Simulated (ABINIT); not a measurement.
## Bethe–Salpeter calculation of BaLiF$_{3}$ (part 1 of 2)

BaLiF$_{3}$ (5 atoms in the cell), computed with Kohn-Sham DFT of a periodic cell, LDA, PseudoDojo NC SR LDA v0.4.1 standard, BSE, no spin polarisation (ABINIT 10.8.3).

The structure derives from a Materials Project entry.

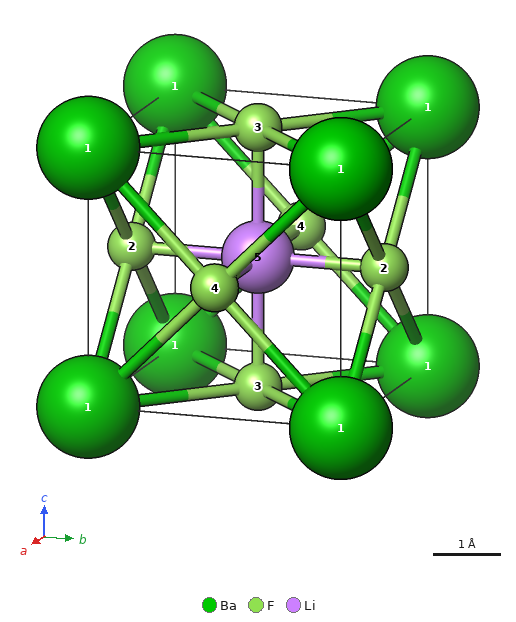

*The structure as given in the input (ball-and-stick view of the cell of the calculation, seen slightly off an axis; atoms are numbered from 1 in the order of the input). An atom can appear more than once, as a periodic image.*

## Input file
```
# Datasets
ndtset 3

# Pseudopotentials
pp_dirpath "./"
pseudos "Ba.upf, F.upf, Li.upf"

# Structure
acell 7.5373269253 7.5373269253 7.5373269253
rprim
     1.0000000000     0.0000000000     0.0000000000
     0.0000000000     1.0000000000     0.0000000000
     0.0000000000     0.0000000000     1.0000000000
ntypat 3
znucl 56 9 3
natom 5
typat 1 2 2 2 3
xred
            0.0            0.0            0.0
            1/2            0.0            1/2
            1/2            1/2            0.0
            0.0            1/2            1/2
            1/2            1/2            1/2

# Plane-wave basis
ecut 35.0

# k points
kptopt 1
ngkpt 4 4 4
nshiftk 1
shiftk 0.11 0.21 0.31
chksymbreak 0
istwfk *1

# Exchange and correlation
ixc 7

# Bands and occupations
occopt 1

# SCF cycle
nstep 80
diemac 6.0

# Output
iomode 3
prteig 0
prtebands 0

# Dataset 1: ground state
nband1 17
tolvrs1 1.0e-12
prtden1 1
prtwf1 0
ngkpt1 4 4 4
nshiftk1 1
shiftk1 0.0 0.0 0.0

# Dataset 2: empty bands at fixed density
iscf2 -2
getden2 1
nband2 26
nbdbuf2 4
tolwfr2 1.0e-12
nstep2 120
prtden2 0

# Dataset 3: Bethe-Salpeter equation, Tamm-Dancoff
optdriver3 99
getwfk3 2
getden3 1
bs_calctype3 1
mbpt_sciss3 1.2 eV
bs_exchange_term3 1
bs_coulomb_term3 21
mdf_epsinf3 2.65
bs_coupling3 0
bs_algorithm3 1
bs_loband3 15
nband3 20
ecutwfn3 25.0
ecuteps3 3.0
bs_freq_mesh3 0.0 17.0 0.05 eV
zcut3 0.3 eV
inclvkb3 2
```

Machine: 1 thread of Arm Neoverse V1, 24 GiB of memory available, shared host.

Launched with:
```bash
abinit run.abi > log 2>&1
```

## What the program printed
```
.Version 10.8.3 of ABINIT
 DATASET    1 : space group Pm -3 m (#221); Bravais cP (primitive cubic)
================================================================================
 Values of the parameters that define the memory need for DATASET  1.
     intxc =       0    ionmov =       0      iscf =       7    lmnmax =       6
     lnmax =       6     mgfft =      45  mpssoang =       3    mqgrid =    3001
     natom =       5  nloc_mem =       1    nspden =       1   nspinor =       1
    nsppol =       1      nsym =      48    n1xccc =    2501    ntypat =       3
    occopt =       1   xclevel =       1
       mpw =        4260          nfft =       91125          nkpt =          10
================================================================================
================================================================================

 DATASET    2 : space group Pm -3 m (#221); Bravais cP (primitive cubic)
================================================================================
 Values of the parameters that define the memory need for DATASET  2.
     intxc =       0    ionmov =       0      iscf =      -2    lmnmax =       6
     lnmax =       6     mgfft =      45  mpssoang =       3    mqgrid =    3001
     natom =       5  nloc_mem =       1    nspden =       1   nspinor =       1
    nsppol =       1      nsym =      48    n1xccc =    2501    ntypat =       3
    occopt =       1   xclevel =       1
       mpw =        4252          nfft =       91125          nkpt =          64
================================================================================
================================================================================

 DATASET    3 : space group Pm -3 m (#221); Bravais cP (primitive cubic)
================================================================================
 Values of the parameters that define the memory need for DATASET  3.
     intxc =       0    ionmov =       0      iscf =       7    lmnmax =       6
     lnmax =       6     mgfft =      36  mpssoang =       3    mqgrid =    3001
     natom =       5  nloc_mem =       1    nspden =       1   nspinor =       1
    nsppol =       1      nsym =      48    n1xccc =    2501    ntypat =       3
    occopt =       1   xclevel =       1
       mpw =        2576          nfft =       46656          nkpt =          64
================================================================================
================================================================================

--------------------------------------------------------------------------------
------------- Echo of variables that govern the present computation ------------
--------------------------------------------------------------------------------
 -outvars: echo values of preprocessed input variables --------
            acell      7.5373269253E+00  7.5373269253E+00  7.5373269253E+00 Bohr
              amu      1.37327000E+02  1.89984032E+01  6.94100000E+00
     bs_algorithm1          2
     bs_algorithm2          2
     bs_algorithm3          1
  bs_coulomb_term1         11
  bs_coulomb_term2         11
  bs_coulomb_term3         21
     bs_freq_mesh1     0.00000000E+00  0.00000000E+00  3.67493222E-04 Hartree
     bs_freq_mesh2     0.00000000E+00  0.00000000E+00  3.67493222E-04 Hartree
     bs_freq_mesh3     0.00000000E+00  6.24738477E-01  1.83746611E-03 Hartree
        bs_loband1          0
        bs_loband2          0
        bs_loband3         15
      chksymbreak           0
           diemac      6.00000000E+00
             ecut1     3.50000000E+01 Hartree
             ecut2     3.50000000E+01 Hartree
             ecut3     2.50000000E+01 Hartree
          ecuteps1     0.00000000E+00 Hartree
          ecuteps2     0.00000000E+00 Hartree
          ecuteps3     3.00000000E+00 Hartree
          ecutwfn1     0.00000000E+00 Hartree
          ecutwfn2     0.00000000E+00 Hartree
          ecutwfn3     2.50000000E+01 Hartree
           getden1          0
           getden2          1
           getden3          1
           getwfk1          0
           getwfk2          0
           getwfk3          2
             iscf1          7
             iscf2         -2
             iscf3          7
              ixc           7
           jdtset        1    2    3
                       outvar_i_n : Printing only first  50 k-points.
         kptrlatt        4    0    0      0    4    0      0    0    4
          kptrlen      3.01493077E+01
       mbpt_sciss1     0.00000000E+00 Hartree
       mbpt_sciss2     0.00000000E+00 Hartree
       mbpt_sciss3     4.40991866E-02 Hartree
       mdf_epsinf1     0.00000000E+00
       mdf_epsinf2     0.00000000E+00
       mdf_epsinf3     2.65000000E+00
            natom           5
            nband1         17
            nband2         26
            nband3         20
           nbdbuf1          0
           nbdbuf2          4
           nbdbuf3          0
           ndtset           3
            ngfft1         45      45      45
            ngfft2         45      45      45
            ngfft3         36      36      36
             nkpt1         10
             nkpt2         64
             nkpt3         64
           npweps1          0
           npweps2          0
           npweps3         93
            nstep1         80
            nstep2        120
            nstep3         80
             nsym          48
           ntypat           3
        optdriver1          0
        optdriver2          0
        optdriver3         99
           prtden1          1
           prtden2          0
           prtden3          1
        prtebands           0
           prteig           0
            prtwf1          0
            prtwf2          1
            prtwf3          1
           shiftk1     0.00000000E+00  0.00000000E+00  0.00000000E+00
           shiftk2     1.10000000E-01  2.10000000E-01  3.10000000E-01
           shiftk3     1.10000000E-01  2.10000000E-01  3.10000000E-01
          spgroup         221
           tolvrs1     1.00000000E-12
           tolvrs2     0.00000000E+00
           tolvrs3     0.00000000E+00
           tolwfr1     0.00000000E+00
           tolwfr2     1.00000000E-12
           tolwfr3     0.00000000E+00
            typat      1  2  2  2  3
                       outvars : Printing only first  50 k-points.
           xangst      0.0000000000E+00  0.0000000000E+00  0.0000000000E+00
                       1.9942908186E+00  0.0000000000E+00  1.9942908186E+00
                       1.9942908186E+00  1.9942908186E+00  0.0000000000E+00
                       0.0000000000E+00  1.9942908186E+00  1.9942908186E+00
                       1.9942908186E+00  1.9942908186E+00  1.9942908186E+00
            xcart      0.0000000000E+00  0.0000000000E+00  0.0000000000E+00
                       3.7686634627E+00  0.0000000000E+00  3.7686634627E+00
                       3.7686634627E+00  3.7686634627E+00  0.0000000000E+00
                       0.0000000000E+00  3.7686634627E+00  3.7686634627E+00
                       3.7686634627E+00  3.7686634627E+00  3.7686634627E+00
             xred      0.0000000000E+00  0.0000000000E+00  0.0000000000E+00
                       5.0000000000E-01  0.0000000000E+00  5.0000000000E-01
                       5.0000000000E-01  5.0000000000E-01  0.0000000000E+00
                       0.0000000000E+00  5.0000000000E-01  5.0000000000E-01
                       5.0000000000E-01  5.0000000000E-01  5.0000000000E-01
             zcut1     3.67493260E-03 Hartree
             zcut2     3.67493260E-03 Hartree
             zcut3     1.10247967E-02 Hartree
            znucl       56.00000    9.00000    3.00000

================================================================================

 chkinp: Checking input parameters for consistency, jdtset=   1.

 chkinp: Checking input parameters for consistency, jdtset=   2.

 chkinp: Checking input parameters for consistency, jdtset=   3.

================================================================================
== DATASET  1 ==================================================================

--- !DatasetInfo
iteration_state: {dtset: 1, }
dimensions: {natom: 5, nkpt: 10, mband: 17, nsppol: 1, nspinor: 1, nspden: 1, mpw: 4260, }
cutoff_energies: {ecut:  35.0, pawecutdg:  -1.0, }
electrons: {nelect:   3.40000000E+01, charge:   0.00000000E+00, occopt:   1.00000000E+00, tsmear:   1.00000000E-02, }
meta: {optdriver: 0, ionmov: 0, optcell: 0, iscf: 7, paral_kgb: 0, }
...

 Exchange-correlation functional for the present dataset will be:
  LDA: Perdew-Wang 92 LSD fit to Ceperley-Alder data - ixc=7
  J.P.Perdew and Y.Wang, PRB 45, 13244 (1992)

 Real(R)+Recip(G) space primitive vectors, cartesian coordinates (Bohr,Bohr^-1):
 R(1)=  7.5373269  0.0000000  0.0000000  G(1)=  0.1326730  0.0000000  0.0000000
 R(2)=  0.0000000  7.5373269  0.0000000  G(2)=  0.0000000  0.1326730  0.0000000
 R(3)=  0.0000000  0.0000000  7.5373269  G(3)=  0.0000000  0.0000000  0.1326730
 Unit cell volume ucvol=  4.2820532E+02 bohr^3
 Angles (23,13,12)=  9.00000000E+01  9.00000000E+01  9.00000000E+01 degrees

 getcut: wavevector=  0.0000  0.0000  0.0000  ngfft=  45  45  45
         ecut(hartree)=     35.000   => boxcut(ratio)=   2.19198

--- Pseudopotential description ------------------------------------------------
- pspini: atom type   1  psp file is ./Ba.upf
  56.00000  10.00000  180309                  znucl, zion, pspdat
12 -1012 2 -1 1912                            pspcod,pspxc,lmax,lloc,mmax
     nproj     2     2     2

- pspini: atom type   2  psp file is ./F.upf
   9.00000   7.00000  201202                  znucl, zion, pspdat
12 -1012 2 -1 824                             pspcod,pspxc,lmax,lloc,mmax
     nproj     2     2     1

- pspini: atom type   3  psp file is ./Li.upf
   3.00000   3.00000  180309                  znucl, zion, pspdat
12 -1012 1 -1 1944                            pspcod,pspxc,lmax,lloc,mmax
     nproj     2     2     0

   1.47571158E+03                                ecore*ucvol(ha*bohr**3)
--------------------------------------------------------------------------------

================================================================================

--- !BeginCycle
iteration_state: {dtset: 1, }
solver: {iscf: 7, nstep: 80, nline: 4, wfoptalg: 0, }
tolerances: {tolvrs: 1.00E-12, }
...

     iter   Etot(hartree)      deltaE(h)  residm     vres2
 ETOT  1  -109.10676556702    -1.091E+02 2.506E-01 2.092E+02
 ETOT  2  -109.40579899264    -2.990E-01 1.027E-03 2.868E+01
 ETOT  3  -109.40898755593    -3.189E-03 6.489E-05 3.150E+01
 ETOT  4  -109.40891222083     7.534E-05 2.148E-04 3.073E+01
 ETOT  5  -109.41533778614    -6.426E-03 7.038E-05 2.359E+00
 ETOT  6  -109.41578629652    -4.485E-04 5.319E-06 1.412E-02
 ETOT  7  -109.41578958286    -3.286E-06 3.759E-08 6.879E-04
 ETOT  8  -109.41578975666    -1.738E-07 9.816E-10 5.980E-07
 ETOT  9  -109.41578975692    -2.594E-10 1.345E-11 5.376E-07
 ETOT 10  -109.41578975701    -9.618E-11 9.527E-13 5.270E-11
 ETOT 11  -109.41578975701     1.577E-12 6.399E-15 2.740E-11
 ETOT 12  -109.41578975701    -3.268E-12 5.042E-17 1.283E-12
 ETOT 13  -109.41578975701     4.874E-12 1.264E-18 7.196E-15

 At SCF step   13       vres2   =  7.20E-15 < tolvrs=  1.00E-12 =>converged.

 Cartesian components of stress tensor (hartree/bohr^3)
  sigma(1 1)=  2.59798541E-04  sigma(3 2)=  0.00000000E+00
  sigma(2 2)=  2.59798541E-04  sigma(3 1)=  0.00000000E+00
  sigma(3 3)=  2.59798541E-04  sigma(2 1)=  0.00000000E+00

--- !ResultsGS
iteration_state: {dtset: 1, }
comment   : Summary of ground state results
lattice_vectors:
- [  7.5373269,   0.0000000,   0.0000000, ]
- [  0.0000000,   7.5373269,   0.0000000, ]
- [  0.0000000,   0.0000000,   7.5373269, ]
lattice_lengths: [   7.53733,    7.53733,    7.53733, ]
lattice_angles: [ 90.000,  90.000,  90.000, ] # degrees, (23, 13, 12)
lattice_volume:   4.2820532E+02
convergence: {deltae:  4.874E-12, res2:  7.196E-15, residm:  1.264E-18, diffor: null, }
etotal    :  -1.09415790E+02
entropy   :   0.00000000E+00
fermie    :   6.57117537E-02
cartesian_stress_tensor: # hartree/bohr^3
- [  2.59798541E-04,   0.00000000E+00,   0.00000000E+00, ]
- [  0.00000000E+00,   2.59798541E-04,   0.00000000E+00, ]
- [  0.00000000E+00,   0.00000000E+00,   2.59798541E-04, ]
pressure_GPa:  -7.6435E+00
xred      :
- [  0.0000E+00,   0.0000E+00,   0.0000E+00, Ba]
- [  5.0000E-01,   0.0000E+00,   5.0000E-01,  F]
- [  5.0000E-01,   5.0000E-01,   0.0000E+00,  F]
- [  0.0000E+00,   5.0000E-01,   5.0000E-01,  F]
- [  5.0000E-01,   5.0000E-01,   5.0000E-01, Li]
cartesian_forces: # hartree/bohr
- [ -0.00000000E+00,  -0.00000000E+00,  -0.00000000E+00, ]
- [ -0.00000000E+00,  -0.00000000E+00,  -0.00000000E+00, ]
- [ -0.00000000E+00,  -0.00000000E+00,  -0.00000000E+00, ]
- [ -0.00000000E+00,  -0.00000000E+00,  -0.00000000E+00, ]
- [ -0.00000000E+00,  -0.00000000E+00,  -0.00000000E+00, ]
force_length_stats: {min:   0.00000000E+00, max:   0.00000000E+00, mean:   0.00000000E+00, }
...

 Integrated electronic density in atomic spheres:
 ------------------------------------------------
 Atom  Sphere_radius  Integrated_density
    1        2.00000          5.23953051
    2        2.00000          7.03320315
    3        2.00000          7.03320315
    4        2.00000          7.03320315
    5        2.00000          2.36940256
================================================================================

 ----iterations are completed or convergence reached----

 Mean square residual over all n,k,spin=   43.554E-20; max=  12.636E-19
 reduced coordinates (array xred) for    5 atoms
       0.000000000000      0.000000000000      0.000000000000
       0.500000000000      0.000000000000      0.500000000000
       0.500000000000      0.500000000000      0.000000000000
       0.000000000000      0.500000000000      0.500000000000
       0.500000000000      0.500000000000      0.500000000000
 rms dE/dt=  0.0000E+00; max dE/dt=  0.0000E+00; dE/dt below (all hartree)
    1       0.000000000000      0.000000000000      0.000000000000
    2       0.000000000000      0.000000000000      0.000000000000
    3       0.000000000000      0.000000000000      0.000000000000
    4       0.000000000000      0.000000000000      0.000000000000
    5       0.000000000000      0.000000000000      0.000000000000
```

Timing: the ABINIT run behind this (5 atoms in its input) took 3.8 min of wall time on one thread of Arm Neoverse V1. The machine was shared with other jobs.
